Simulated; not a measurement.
# Sr2SiS4: the cell at several levels of theory

Cell and atoms of Sr2SiS4 (database structure) are relaxed in turn with PBE and r2SCAN.

Program: an electronic-structure code. PAW datasets, plane waves, zero pressure. Calculated at 0 K for a non-magnetic cell.

### Step 1. The cell

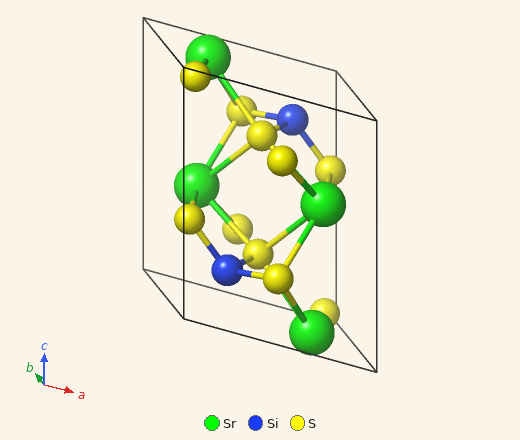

The cell seen slightly off an axis (strontium green, silicon blue, sulfur yellow).

The structure in full:

```cif
data_structure
_symmetry_space_group_name_H-M 'P2_1/m'
_symmetry_Int_Tables_number 11
_cell_length_a 6.6087
_cell_length_b 6.6595
_cell_length_c 8.2623
_cell_angle_alpha 90.000
_cell_angle_beta 108.216
_cell_angle_gamma 90.000
_cell_volume 345.41
loop_
_atom_site_label
_atom_site_type_symbol
_atom_site_symmetry_multiplicity
_atom_site_Wyckoff_symbol
_atom_site_fract_x
_atom_site_fract_y
_atom_site_fract_z
_atom_site_occupancy
Sr1 Sr 2 e 0.28367 0.75000 0.95181 1
Sr2 Sr 2 e 0.22483 0.75000 0.42926 1
Si1 Si 2 e 0.72130 0.75000 0.79685 1
S1 S 2 e 0.88645 0.75000 0.06158 1
S2 S 2 e 0.91690 0.75000 0.63567 1
S3 S 4 f 0.51038 0.50197 0.73725 1
```

### Step 2. PBE: cell and atoms

input.yaml

```yaml
crystal:
  lattice:
    - [6.6087392105, 0.0, 0.0]
    - [0.0, 6.65954238, 0.0]
    - [-2.5827482587, 0.0, 7.848229828]
  atoms:
    - { symbol: Sr, position: [0.2836712, 0.75, 0.95180912] }
    - { symbol: Sr, position: [0.7163288, 0.25, 0.04819088] }
    - { symbol: Sr, position: [0.2248299, 0.75, 0.42926377] }
    - { symbol: Sr, position: [0.7751701, 0.25, 0.57073623] }
    - { symbol: Si, position: [0.72130103, 0.75, 0.7968462] }
    - { symbol: Si, position: [0.27869897, 0.25, 0.2031538] }
    - { symbol: S, position: [0.88645343, 0.75, 0.06157594] }
    - { symbol: S, position: [0.11354657, 0.25, 0.93842406] }
    - { symbol: S, position: [0.91690048, 0.75, 0.63566798] }
    - { symbol: S, position: [0.08309952, 0.25, 0.36433202] }
    - { symbol: S, position: [0.51038414, 0.50196672, 0.7372482] }
    - { symbol: S, position: [0.48961586, 0.00196672, 0.2627518] }
    - { symbol: S, position: [0.48961586, 0.49803328, 0.2627518] }
    - { symbol: S, position: [0.51038414, 0.99803328, 0.7372482] }
kpoints:
  mp_grid: { grid: [4, 4, 4] }
hamiltonian:
  xc: pbe
scf:
  occupations: { method: fermi_dirac, width: 0.02 }
relax:
  f_tol: 0.005
  cell: {}
output:
  write_density: true
  write_potential: true
  elf: true
  volumetric_format: npy
```

Output (excerpt; [...] marks lines left out):

```text
[...]
Pseudopotentials: kind: paw
Pseudopotential: Sr, paw, valence charge 10, recommended cutoff 420 eV (normal), Sr.paw
Pseudopotential: Si, paw, valence charge 4, recommended cutoff 420 eV (normal), Si.paw
Pseudopotential: S, paw, valence charge 6, recommended cutoff 420 eV (normal), S.paw
Functional definition: PBE
[...]
Crystal: 14 atoms, lattice volume = 345.410 Å³
Basis set: ecut = 420 eV, 6751 PW (Γ), exchange–correlation on 90×90×120 points (8 copies of the dense FFT grid, shifted against one another)
Bands: 62, of which v1, the nominal top of the filled ones, is band 48 counted from 1 (47 counted from 0)
Symmetry: 4 space group operations
Space group: P21/m (ITA 11), of the structure as read, at distance tolerance 7.0e-5 Å
k-points: 30 of 64
[...]
SCF iter   1: F=—  HF=-22687.188006 eV  |F-HF|=—  |Δ(HF+E_count)|=         —  Δρ=9.50e-4  dr2=2.55e-3  ethr=1.77e-3  ⟨swp⟩=12.1  Hψ=11358  notcnv=0  defer=7
[...]
relax step   1: F+E_penalty+E_count = -22687.18819389 eV  Δ(F+E_penalty+E_count) = +0.000e0 eV  max|allowed force component| = 2.180e-1 eV/Å  Δτ_max = 0.0000 Å  P = +0.993 GPa  Ω = 345.410 Å³  (7 SCF iters, dr2 threshold 1.00e-7 eV, accepted)
[...]
  F+E_penalty+E_count = -22687.20991345 eV   max|allowed force component| = 1.972e-3 eV/Å   (the final SCF, on the basis selected at the relaxed cell)
  cell:  # Å, volume = 350.7846 Å³
    - [6.649270881894064, -4.441753969523836e-18, 0.01333592101467934]
    - [-4.475898936151132e-18, 6.693818516395134, -9.328344341436402e-18]
    - [-2.582751244235264, -9.257523506120351e-18, 7.876024614275025]
  atoms:
    - { symbol: Sr, position: [0.2820155816897525, 0.7499999999999999, 0.9511886079204185] }
    - { symbol: Sr, position: [0.7179844183102475, 0.24999999999999994, 0.048811392079581566] }
    - { symbol: Sr, position: [0.2295395927507903, 0.7499999999999999, 0.4313429689060781] }
    - { symbol: Sr, position: [0.7704604072492094, 0.24999999999999994, 0.5686570310939216] }
    - { symbol: Si, position: [0.7237386100210632, 0.7499999999999999, 0.7981209404483569] }
    - { symbol: Si, position: [0.2762613899789369, 0.24999999999999994, 0.2018790595516433] }
    - { symbol: S, position: [0.8886294220745748, 0.7499999999999999, 0.06308361407003119] }
    - { symbol: S, position: [0.11137057792542504, 0.24999999999999994, 0.9369163859299688] }
    - { symbol: S, position: [0.9186578390479535, 0.7499999999999999, 0.635194881242071] }
    - { symbol: S, position: [0.08134216095204679, 0.24999999999999994, 0.36480511875792887] }
    - { symbol: S, position: [0.5117933493217158, 0.5017921232300466, 0.7383578014410755] }
    - { symbol: S, position: [0.4882066506782841, 0.0017921232300467805, 0.26164219855892457] }
    - { symbol: S, position: [0.4882066506782841, 0.49820787676995315, 0.26164219855892457] }
    - { symbol: S, position: [0.5117933493217158, 0.998207876769953, 0.7383578014410755] }
```

It took 43 s on 1 × NVIDIA H100 80GB HBM3 with 2 threads of AMD EPYC 7R13 (Zen 3), shared host; peak host memory 1.2 GiB.

Ionic steps:

```tsv
step	energy change (meV/atom)	largest force (eV/Å)	pressure (GPa)	volume (Å³/atom)
1	0.0	0.2180	0.99	24.672
2	-1.4	0.0559	0.03	25.100
3	-1.5	0.0210	-0.03	25.034
4	-1.5	0.0269	0.01	25.054
5	-1.5	0.0113	0.00	25.059
6	-1.5	0.0092	0.00	25.058
7	-1.5	0.0020	0.00	25.056
8	-1.6	0.0020	0.00	25.056
```

The table lists every geometry solved, with passes on a fresh basis, whose energies don't compare exactly with the rows above.

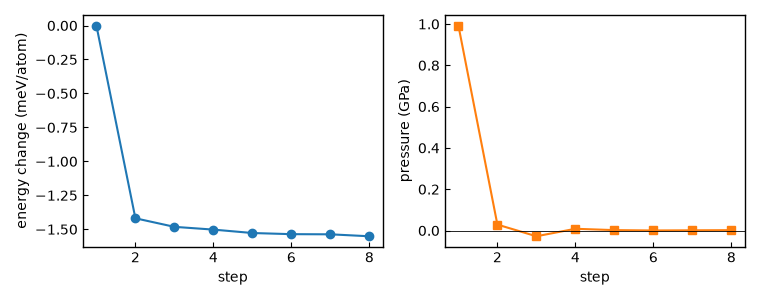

How energy and pressure fell into place.

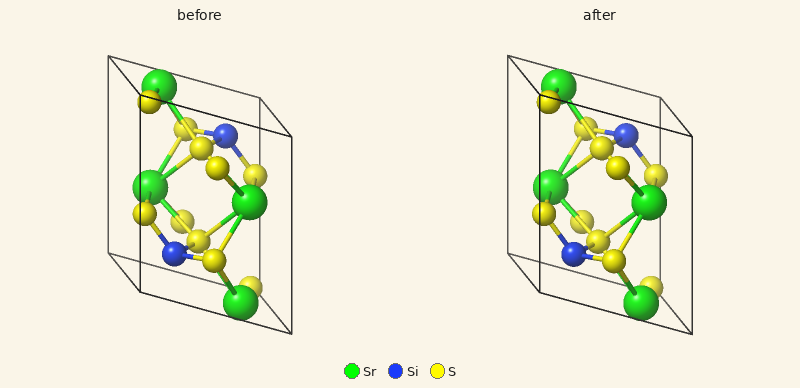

Start and end of the relaxation side by side.

|  | before | after | change |
| --- | --- | --- | --- |
| a (Å) | 6.609 | 6.649 | +0.61 % |
| b (Å) | 6.660 | 6.694 | +0.51 % |
| c (Å) | 8.262 | 8.289 | +0.32 % |
| β (°) | 108.216 | 108.041 | -0.16 % |
| volume (Å³/atom) | 24.672 | 25.056 | +1.56 % |
| shortest distance (Å) | 2.117 | 2.129 | +0.57 % |
| space group | P2_1/m | P2_1/m | same |

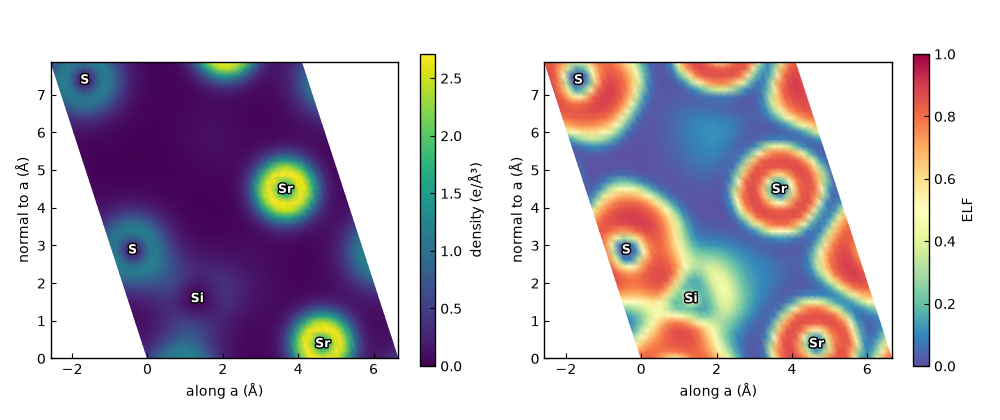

Density (left) and ELF (right) in a lattice plane of the grid's cell (edges 6.65 and 8.29 Å, at 0.250 of the third edge), which holds Sr and Si and S. Only atoms in the plane are labelled. Both are smooth fields of the valence electrons: close to the nuclei they are not physical.

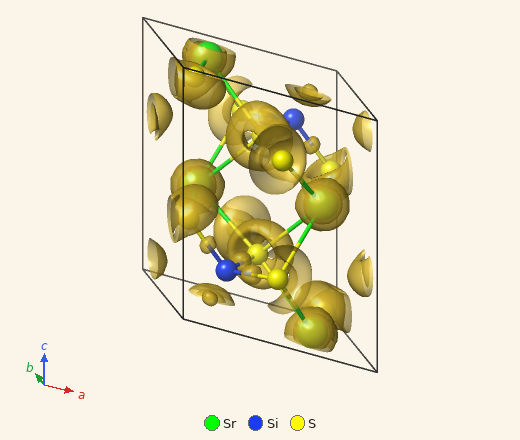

Surface of ELF = 0.85, drawn in one cell.

Maxima of ELF outside the ion cores: 0.91 in the shell around S, 0.9 Å from S; 0.91 beside S, off the lines to its neighbours, 0.9 Å from S; 0.88 on the S–Si line, 1.0 Å from S.

(Continued in part 2 of 2.)
